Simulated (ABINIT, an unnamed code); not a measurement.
# Quasiparticle gap of Sr2GaSbO6 (Fm-3m) in ABINIT

Wanted: ground state, empty states, screening and self-energy for Sr2GaSbO6 (Fm-3m).

Calculated with ABINIT 10.8.3; LDA and many-body steps on it, plane waves.

## (1) The structure

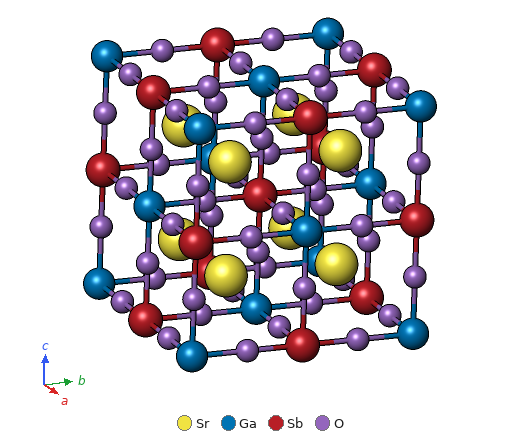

The cell as given, slightly off an axis (strontium yellow, gallium blue, antimony red, oxygen purple). This picture shows the conventional cell, with its axes. Some periodic images of atoms are drawn too.

Structure file:

```cif
data_structure
_symmetry_space_group_name_H-M 'P 1'
_symmetry_Int_Tables_number 1
_cell_length_a 5.6409
_cell_length_b 5.6409
_cell_length_c 5.6409
_cell_angle_alpha 60.000
_cell_angle_beta 60.000
_cell_angle_gamma 60.000
_cell_volume 126.92
loop_
_atom_site_label
_atom_site_type_symbol
_atom_site_fract_x
_atom_site_fract_y
_atom_site_fract_z
_atom_site_occupancy
Sr1 Sr 0.25000 0.25000 0.25000 1
Sr2 Sr 0.75000 0.75000 0.75000 1
Ga3 Ga 0.00000 0.00000 0.00000 1
Sb4 Sb 0.50000 0.50000 0.50000 1
O5 O 0.74989 0.25011 0.74989 1
O6 O 0.25011 0.25011 0.74989 1
O7 O 0.74989 0.74989 0.25011 1
O8 O 0.74989 0.25011 0.25011 1
O9 O 0.25011 0.74989 0.25011 1
O10 O 0.25011 0.74989 0.74989 1
```

The cell and positions are those that the Materials Project relaxed with its own functionals (PBE, PBE+U or r2SCAN), kept fixed. Spin-orbit coupling is left out unless a step names it.

## (2) Ground state

This step: ABINIT 10.8.3; DFT, LDA, plane waves, norm-conserving pseudopotentials.

The ground-state density comes first.

Contents of run.abi:

```
acell 3*1.0 Angstrom
rprim 
  -0.000000000000 3.988719000000 3.988719000000
  3.988719000000 0.000000000000 3.988719000000
  3.988719000000 3.988719000000 0.000000000000
ntypat 4
znucl 38 31 51 8
natom 10
typat 1 1 2 3 4 4 4 4 4 4
xred 
  0.250000000000 0.250000000000 0.250000000000
  0.750000000000 0.750000000000 0.750000000000
  0.000000000000 0.000000000000 0.000000000000
  0.500000000000 0.500000000000 0.500000000000
  0.749888000000 0.250112000000 0.749888000000
  0.250112000000 0.250112000000 0.749888000000
  0.749888000000 0.749888000000 0.250112000000
  0.749888000000 0.250112000000 0.250112000000
  0.250112000000 0.749888000000 0.250112000000
  0.250112000000 0.749888000000 0.749888000000
pp_dirpath "pseudos"
pseudos "Sr.upf, Ga.upf, Sb.upf, O.upf"
ecut 36
ngkpt 4 4 4
nshiftk 1
shiftk 0 0 0
kptopt 1
chksymbreak 0
nband 51
occopt 1
tolvrs 1e-10
nstep 60
prtwf 0
optforces 0
optstress 0
indata_prefix "in"
outdata_prefix "out"
tmpdata_prefix "tmp"
```

Run with:

```bash
$ OMP_NUM_THREADS=1 mpirun -n 4 abinit run.abi > log
```

Numbers of over 12 decimals in the logs are rounded to 6 here.

What it wrote:

```text
.Version 10.8.3 of ABINIT. v10.8.2 released Aug 2026.

 Symmetries : space group Fm -3 m (#225); Bravais cF (face-center cubic)
================================================================================
 Values of the parameters that define the memory need of the present run
     intxc =       0    ionmov =       0      iscf =       7    lmnmax =       6
     lnmax =       6     mgfft =      60  mpssoang =       3    mqgrid =    3001
     natom =      10  nloc_mem =       1    nspden =       1   nspinor =       1
    nsppol =       1      nsym =      48    n1xccc =    2501    ntypat =       4
    occopt =       1   xclevel =       1
-    mband =          51        mffmem =           1         mkmem =           2
       mpw =        8868          nfft =      216000          nkpt =           8
================================================================================
  Rough estimation (10% accuracy) of disk space for files :
================================================================================

--------------------------------------------------------------------------------
------------- Echo of variables that govern the present computation ------------
--------------------------------------------------------------------------------
 -outvars: echo values of preprocessed input variables --------
            acell      1.8897261259E+00  1.8897261259E+00  1.8897261259E+00 Bohr

      chksymbreak           0
             ecut      3.60000000E+01 Hartree
-          fftalg         312

              ixc       -1012
              kpt      0.00000000E+00  0.00000000E+00  0.00000000E+00
                       2.50000000E-01  0.00000000E+00  0.00000000E+00
                       5.00000000E-01  0.00000000E+00  0.00000000E+00
                       2.50000000E-01  2.50000000E-01  0.00000000E+00
                       5.00000000E-01  2.50000000E-01  0.00000000E+00
                      -2.50000000E-01  2.50000000E-01  0.00000000E+00
                       5.00000000E-01  5.00000000E-01  0.00000000E+00
                      -2.50000000E-01  5.00000000E-01  2.50000000E-01
         kptrlatt        4    0    0      0    4    0      0    0    4
          kptrlen      4.26390282E+01
P           mkmem           2
            natom          10
            nband          51
            ngfft          60      60      60
             nkpt           8
            nstep          60
             nsym          48
           ntypat           4
              occ      2.000000  2.000000  2.000000  2.000000  2.000000  2.000000
                       2.000000  2.000000  2.000000  2.000000  2.000000  2.000000
                       2.000000  2.000000  2.000000  2.000000  2.000000  2.000000
                       2.000000  2.000000  2.000000  2.000000  2.000000  2.000000
                       2.000000  2.000000  2.000000  2.000000  2.000000  2.000000
                       2.000000  2.000000  2.000000  2.000000  2.000000  2.000000
                       2.000000  2.000000  2.000000  2.000000  2.000000  2.000000
                       0.000000  0.000000  0.000000  0.000000  0.000000  0.000000
                       0.000000  0.000000  0.000000
        optforces           0
        optstress           0
            prtwf           0
            rprim     -0.0000000000E+00  3.9887190000E+00  3.9887190000E+00
                       3.9887190000E+00  0.0000000000E+00  3.9887190000E+00
                       3.9887190000E+00  3.9887190000E+00  0.0000000000E+00
          spgroup         225

           tolvrs      1.00000000E-10

             xred      2.5000000000E-01  2.5000000000E-01  2.5000000000E-01
[...]
znucl       38.00000   31.00000   51.00000    8.00000

================================================================================

 chkinp: Checking input parameters for consistency.

================================================================================
== DATASET  1 ==================================================================
-   mpi_nproc: 4, omp_nthreads: 1 (-1 if OMP is not activated)

--- !DatasetInfo
iteration_state: {dtset: 1, }
dimensions: {natom: 10, nkpt: 8, mband: 51, nsppol: 1, nspinor: 1, nspden: 1, mpw: 8868, }
cutoff_energies: {ecut:  36.0, pawecutdg:  -1.0, }
electrons: {nelect:   8.40000000E+01, charge:   0.00000000E+00, occopt:   1.00000000E+00, tsmear:   1.00000000E-02, }

 Real(R)+Recip(G) space primitive vectors, cartesian coordinates (Bohr,Bohr^-1):
 R(1)=  0.0000000  7.5375865  7.5375865  G(1)= -0.0663342  0.0663342  0.0663342
 R(2)=  7.5375865  0.0000000  7.5375865  G(2)=  0.0663342 -0.0663342  0.0663342
 R(3)=  7.5375865  7.5375865  0.0000000  G(3)=  0.0663342  0.0663342 -0.0663342
 Unit cell volume ucvol=  8.5649912E+02 bohr^3
 Angles (23,13,12)=  6.00000000E+01  6.00000000E+01  6.00000000E+01 degrees

 getcut: wavevector=  0.0000  0.0000  0.0000  ngfft=  60  60  60
         ecut(hartree)=     36.000   => boxcut(ratio)=   2.08395

--- Pseudopotential description ------------------------------------------------
- Sr Generated using ONCVPSP code by D. R. Hamann
- 38.00000  10.00000  180309                  znucl, zion, pspdat
12 -1012 2 -1 1812                            pspcod,pspxc,lmax,lloc,mmax
     nproj     2     2     2
  pspatm : epsatm=   12.22067766
         --- l  ekb(1:nproj) -->
[...]
nproj     2     2     1
  pspatm : epsatm=    6.27558587
         --- l  ekb(1:nproj) -->
[...]
2   -1.033686
 pspatm: atomic psp has been read  and splines computed

   9.51208630E+03                                ecore*ucvol(ha*bohr**3)
--------------------------------------------------------------------------------

_setup2: Arith. and geom. avg. npw (full set) are    8832.641    8832.606

================================================================================

--- !BeginCycle
iteration_state: {dtset: 1, }
solver: {iscf: 7, nstep: 60, nline: 4, wfoptalg: 0, }
tolerances: {tolvrs: 1.00E-10, }

     iter   Etot(hartree)      deltaE(h)  residm     vres2
 ETOT  1  -329.60068906502    -3.296E+02 4.108E-01 1.396E+04
 ETOT  2  -332.09849457018    -2.498E+00 4.564E-02 2.200E+04
 ETOT  3  -334.75294109134    -2.654E+00 3.851E-02 3.152E+03
 ETOT  4  -334.86400336002    -1.111E-01 1.210E-02 2.179E+03
 ETOT  5  -335.01640431244    -1.524E-01 4.892E-03 4.672E+02
 ETOT  6  -335.03591681118    -1.951E-02 8.110E-03 1.950E+02
 ETOT  7  -335.04890637366    -1.299E-02 2.865E-03 1.359E+01
 ETOT  8  -335.04986991020    -9.635E-04 4.181E-03 5.635E-01
 ETOT  9  -335.04991142355    -4.151E-05 1.148E-03 5.808E-03
 ETOT 10  -335.04991185110    -4.276E-07 1.338E-03 2.149E-04
 ETOT 11  -335.04991186707    -1.597E-08 2.676E-04 5.415E-06
 ETOT 12  -335.04991186747    -4.086E-10 5.436E-04 3.139E-09
 ETOT 13  -335.04991186746     1.234E-11 1.603E-04 7.517E-10
 ETOT 14  -335.04991186749    -2.564E-11 4.737E-04 2.402E-11

 At SCF step   14       vres2   =  2.40E-11 < tolvrs=  1.00E-10 =>converged.

--- !ResultsGS
iteration_state: {dtset: 1, }
comment   : Summary of ground state results
lattice_vectors:
- [ -0.0000000,   7.5375865,   7.5375865, ]
- [  7.5375865,   0.0000000,   7.5375865, ]
- [  7.5375865,   7.5375865,   0.0000000, ]
lattice_lengths: [  10.65976,   10.65976,   10.65976, ]
lattice_angles: [ 60.000,  60.000,  60.000, ] # degrees, (23, 13, 12)
lattice_volume:   8.5649912E+02
convergence: {deltae: -2.564E-11, res2:  2.402E-11, residm:  4.737E-04, diffor:  0.000E+00, }
etotal    :  -3.35049912E+02
entropy   :   0.00000000E+00
fermie    :   2.15196745E-01
cartesian_stress_tensor: null
pressure_GPa: null
xred      :
- [  2.5000E-01,   2.5000E-01,   2.5000E-01, Sr]
- [  7.5000E-01,   7.5000E-01,   7.5000E-01, Sr]
- [  0.0000E+00,   0.0000E+00,   0.0000E+00, Ga]
- [  5.0000E-01,   5.0000E-01,   5.0000E-01, Sb]
- [  7.4989E-01,   2.5011E-01,   7.4989E-01,  O]
- [  2.5011E-01,   2.5011E-01,   7.4989E-01,  O]
- [  7.4989E-01,   7.4989E-01,   2.5011E-01,  O]
- [  7.4989E-01,   2.5011E-01,   2.5011E-01,  O]
- [  2.5011E-01,   7.4989E-01,   2.5011E-01,  O]
- [  2.5011E-01,   7.4989E-01,   7.4989E-01,  O]
cartesian_forces: null
force_length_stats: {min: null, max: null, mean: null, }

 Integrated electronic density in atomic spheres:
 ------------------------------------------------
 Atom  Sphere_radius  Integrated_density
[...]
================================================================================

 ----iterations are completed or convergence reached----

 Mean square residual over all n,k,spin=   39.857E-07; max=  47.373E-05
 reduced coordinates (array xred) for   10 atoms
[...]
0.749888000000      0.749888000000      0.250112000000
       0.749888000000      0.250112000000      0.250112000000
       0.250112000000      0.749888000000      0.250112000000
       0.250112000000      0.749888000000      0.749888000000
 rms dE/dt=  0.0000E+00; max dE/dt=  0.0000E+00; dE/dt below (all hartree)
    1       0.000000000000      0.000000000000      0.000000000000
    2       0.000000000000      0.000000000000      0.000000000000
    3       0.000000000000      0.000000000000      0.000000000000
    4       0.000000000000      0.000000000000      0.000000000000
    5       0.000000000000      0.000000000000      0.000000000000
    6       0.000000000000      0.000000000000      0.000000000000
    7       0.000000000000      0.000000000000      0.000000000000
    8       0.000000000000      0.000000000000      0.000000000000
    9       0.000000000000      0.000000000000      0.000000000000
   10       0.000000000000      0.000000000000      0.000000000000

 cartesian coordinates (angstrom) at end:
[...]
6      3.988719     3.988719     1.995253
    7      3.988719     3.988719     5.982185
    8      1.995253     3.988719     3.988719
    9      3.988719     1.995253     3.988719
   10      5.982185     3.988719     3.988719
 length scales=  1.889726125908  1.889726125908  1.889726125908 bohr
              =  1.000000000000  1.000000000000  1.000000000000 angstroms
 prteigrs : about to open file out_EIG
 Fermi (or HOMO) energy (hartree) =   0.21520   Average Vxc (hartree)=  -0.43634
 Eigenvalues (hartree) for nkpt=   8  k points:
 kpt#   1, nband= 51, wtk=  0.01563, kpt=  0.0000  0.0000  0.0000 (reduced coord)
  -0.98256   -0.98077   -0.83569   -0.83569   -0.82816   -0.82816   -0.82816   -0.46009
  -0.39428   -0.39428   -0.39428   -0.37118   -0.37118   -0.32992   -0.32992   -0.32992
  -0.32200   -0.32200   -0.32200   -0.27303   -0.27303   -0.27303   -0.25802   -0.25802
  -0.15190    0.01477    0.01477    0.01477    0.11613    0.11613    0.11613    0.17306
   0.17306    0.17381    0.17381    0.17381    0.18538    0.18538    0.18538    0.21520
   0.21520    0.21520    0.23558    0.40868    0.40868    0.41800    0.41800    0.41800
   0.43503    0.48379    0.48379
 prteigrs : prtvol=0 or 1, do not print more k-points.

--- !EnergyTerms
iteration_state     : {dtset: 1, }
comment             : Components of total free energy in Hartree
kinetic             :  2.02094837995454E+02
hartree             :  7.69922122406765E+01
xc                  : -8.47368339202024E+01
Ewald energy        : -2.33017484594842E+02
psp_core            :  1.11057746915565E+01
local_psp           : -2.43198351310148E+02
non_local_psp       : -6.42900669699829E+01
total_energy        : -3.35049911867488E+02
total_energy_eV     : -9.11717256350811E+03
band_energy         : -1.94150114358474E+01

== END DATASET(S) ==============================================================
================================================================================

 -outvars: echo values of variables after computation  --------
           etotal     -3.3504991187E+02
            nband          51
             nkpt           8
          spgroup         225
 [... the other variables as echoed above ...]

 Calculation completed.
```

It took 2.1 min on 4 MPI ranks of Arm Neoverse N1, shared host; peak memory 0.5 GiB; 8.5 min of CPU time.

This step gave:

```
total energy               : -9117.1726 eV
gap                        : 0.5546 eV
k of the valence top       : 0, 0, 0
k of the conduction bottom : 0, 0, 0
least direct gap           : 0.5546 eV
```

The gap is direct, at Γ.

## (3) Empty states on the mesh, 2×2×2 mesh, 114 bands

The sums over transitions need many empty states on a uniform mesh; this step solves for them.

run.abi, as its differences from that of step 2:

```diff
@@ -23,3 +23,3 @@
 ecut 36
-ngkpt 4 4 4
+ngkpt 2 2 2
 nshiftk 1
@@ -28,9 +28,10 @@
 chksymbreak 0
-nband 51
-occopt 1
-tolvrs 1e-10
+iscf -2
+irdden 1
+istwfk *1
+nband 114
+nbdbuf 10
+tolwfr 1e-09
 nstep 60
-prtwf 0
-optforces 0
-optstress 0
+prtvol 0
 indata_prefix "in"
```

What it wrote:

```text
.Version 10.8.3 of ABINIT. v10.8.2 released Aug 2026.

 Symmetries : space group Fm -3 m (#225); Bravais cF (face-center cubic)
[... echo of the input left out ...]
== DATASET  1 ==================================================================
-   mpi_nproc: 4, omp_nthreads: 1 (-1 if OMP is not activated)
-    --> not optimal distribution: autoparal keyword recommended in input file <--

--- !DatasetInfo
iteration_state: {dtset: 1, }
dimensions: {natom: 10, nkpt: 3, mband: 114, nsppol: 1, nspinor: 1, nspden: 1, mpw: 8904, }
cutoff_energies: {ecut:  36.0, pawecutdg:  -1.0, }
electrons: {nelect:   8.40000000E+01, charge:   0.00000000E+00, occopt:   1.00000000E+00, tsmear:   1.00000000E-02, }

 Real(R)+Recip(G) space primitive vectors, cartesian coordinates (Bohr,Bohr^-1):
 R(1)=  0.0000000  7.5375865  7.5375865  G(1)= -0.0663342  0.0663342  0.0663342
 R(2)=  7.5375865  0.0000000  7.5375865  G(2)=  0.0663342 -0.0663342  0.0663342
 R(3)=  7.5375865  7.5375865  0.0000000  G(3)=  0.0663342  0.0663342 -0.0663342
 Unit cell volume ucvol=  8.5649912E+02 bohr^3
 Angles (23,13,12)=  6.00000000E+01  6.00000000E+01  6.00000000E+01 degrees

 getcut: wavevector=  0.0000  0.0000  0.0000  ngfft=  60  60  60
         ecut(hartree)=     36.000   => boxcut(ratio)=   2.08395

--- Pseudopotential description ------------------------------------------------
- Sr Generated using ONCVPSP code by D. R. Hamann
- 38.00000  10.00000  180309                  znucl, zion, pspdat
12 -1012 2 -1 1812                            pspcod,pspxc,lmax,lloc,mmax
     nproj     2     2     2
  pspatm : epsatm=   12.22067766
         --- l  ekb(1:nproj) -->
             0   10.067142    1.054393
             1    7.520551    1.675795
             2    4.085003    0.971115
 pspatm: atomic psp has been read  and splines computed

- Ga Generated using ONCVPSP code by D. R. Hamann
- 31.00000  13.00000  180309                  znucl, zion, pspdat
12 -1012 2 -1 1858                            pspcod,pspxc,lmax,lloc,mmax
     nproj     2     2     2
  pspatm : epsatm=   24.58383104
         --- l  ekb(1:nproj) -->
[...]
pspatm: atomic psp has been read  and splines computed

- Sb Generated using ONCVPSP code by D. R. Hamann
- 51.00000  15.00000  180309                  znucl, zion, pspdat
12 -1012 2 -1 1416                            pspcod,pspxc,lmax,lloc,mmax
     nproj     2     2     2
  pspatm : epsatm=   26.56042106
         --- l  ekb(1:nproj) -->
[...]
pspatm: atomic psp has been read  and splines computed

- O Generated using ONCVPSP code by D. R. Hamann
-  8.00000   6.00000  201201                  znucl, zion, pspdat
12 -1012 2 -1 926                             pspcod,pspxc,lmax,lloc,mmax
     nproj     2     2     1
  pspatm : epsatm=    6.27558587
         --- l  ekb(1:nproj) -->
[...]
2   -1.033686
[...]
1.95E-05  1.28E-05
 -9.8256E-01 -9.8077E-01 -8.3569E-01 -8.3569E-01 -8.2816E-01 -8.2816E-01
 -8.2816E-01 -4.6009E-01 -3.9428E-01 -3.9428E-01 -3.9428E-01 -3.7118E-01
 -3.7118E-01 -3.2992E-01 -3.2992E-01 -3.2992E-01 -3.2200E-01 -3.2200E-01
[...]
1.2937E+00  1.2937E+00  1.3291E+00  1.3356E+00  1.3356E+00  1.3356E+00
  1.3368E+00  1.3368E+00  1.3459E+00  1.3807E+00  1.3817E+00  1.3830E+00
 prteigrs : prtvol=0 or 1, do not print more k-points.

--- !ResultsGS
iteration_state: {dtset: 1, }
comment   : Summary of ground state results
lattice_vectors:
- [ -0.0000000,   7.5375865,   7.5375865, ]
- [  7.5375865,   0.0000000,   7.5375865, ]
- [  7.5375865,   7.5375865,   0.0000000, ]
lattice_lengths: [  10.65976,   10.65976,   10.65976, ]
lattice_angles: [ 60.000,  60.000,  60.000, ] # degrees, (23, 13, 12)
lattice_volume:   8.5649912E+02
convergence: {deltae:  0.000E+00, res2:  0.000E+00, residm:  9.973E-10, diffor:  0.000E+00, }
etotal    :  -3.35049912E+02
entropy   :   0.00000000E+00
fermie    :   2.15196745E-01
cartesian_stress_tensor: null
pressure_GPa: null
xred      :
- [  2.5000E-01,   2.5000E-01,   2.5000E-01, Sr]
- [  7.5000E-01,   7.5000E-01,   7.5000E-01, Sr]
- [  0.0000E+00,   0.0000E+00,   0.0000E+00, Ga]
- [  5.0000E-01,   5.0000E-01,   5.0000E-01, Sb]
- [  7.4989E-01,   2.5011E-01,   7.4989E-01,  O]
- [  2.5011E-01,   2.5011E-01,   7.4989E-01,  O]
- [  7.4989E-01,   7.4989E-01,   2.5011E-01,  O]
- [  7.4989E-01,   2.5011E-01,   2.5011E-01,  O]
- [  2.5011E-01,   7.4989E-01,   2.5011E-01,  O]
- [  2.5011E-01,   7.4989E-01,   7.4989E-01,  O]
cartesian_forces: null
force_length_stats: {min: null, max: null, mean: null, }

 Integrated electronic density in atomic spheres:
 ------------------------------------------------
 Atom  Sphere_radius  Integrated_density
[...]
================================================================================

 ----iterations are completed or convergence reached----

 Mean square residual over all n,k,spin=   52.804E-11; max=  99.726E-11
 reduced coordinates (array xred) for   10 atoms
[...]
0.250112000000      0.749888000000      0.250112000000
       0.250112000000      0.749888000000      0.749888000000

 cartesian coordinates (angstrom) at end:
    1      1.994360     1.994360     1.994360
    2      5.983079     5.983079     5.983079
    3      0.000000     0.000000     0.000000
[...]
9      3.988719     1.995253     3.988719
   10      5.982185     3.988719     3.988719
 length scales=  1.889726125908  1.889726125908  1.889726125908 bohr
              =  1.000000000000  1.000000000000  1.000000000000 angstroms
 prteigrs : about to open file out_EIG
 Eigenvalues (hartree) for nkpt=   3  k points:
 kpt#   1, nband=114, wtk=  0.12500, kpt=  0.0000  0.0000  0.0000 (reduced coord)
[...]
1.25849    1.25849    1.25849    1.27892    1.27892    1.27892    1.29366    1.29366
   1.32913    1.33564    1.33564    1.33564    1.33676    1.33676    1.34589    1.38072
   1.38173    1.38297
 prteigrs : prtvol=0 or 1, do not print more k-points.

== END DATASET(S) ==============================================================
================================================================================

 -outvars: echo values of variables after computation  --------
            nband         114
             nkpt           3
          spgroup         225
 [... the other variables as echoed above ...]

 Calculation completed.
```

Wall time 84 s (4 MPI ranks); peak memory 0.4 GiB.

This step gave:

| Property | Result |
| --- | --- |
| gap | 0.5546 eV |
| k of the valence top | 0, 0, 0 |
| k of the conduction bottom | 0, 0, 0 |
| least direct gap | 0.5546 eV |
| k points computed | 3 |
| lowest point of the top converged band, above the valence top | 29.35 eV |

On this mesh the gap is 0.555 eV.

(Continued in part 2 of 2.)

[Paths, hosts, dates, memory and timing lines, banners, echoed tables and standing remarks are left out of the program output.]

[Logs are printed without paths, hosts, clocks, repeated set-up lines and the standing remarks that a program may print on its own settings, such as how far it seeks lower states.]

[Runs of the session that timed out or met a known fault of the program may be left out.]

[Hosts, paths, dates, database ids (printed as entryN), source tags and the programs' standing remarks are cut or masked in the printed files.]

[G0W0 gaps are taken among the corrected bands and points alone; a level outside them can change the order at an edge.]

[Where the unnamed code stands beside ABINIT at settings called matched, ABINIT's density can come from a denser mesh and the files from another edition; pairs whose starting gaps differed by over 0.03 eV were left out, so agreement reads better than it is.]
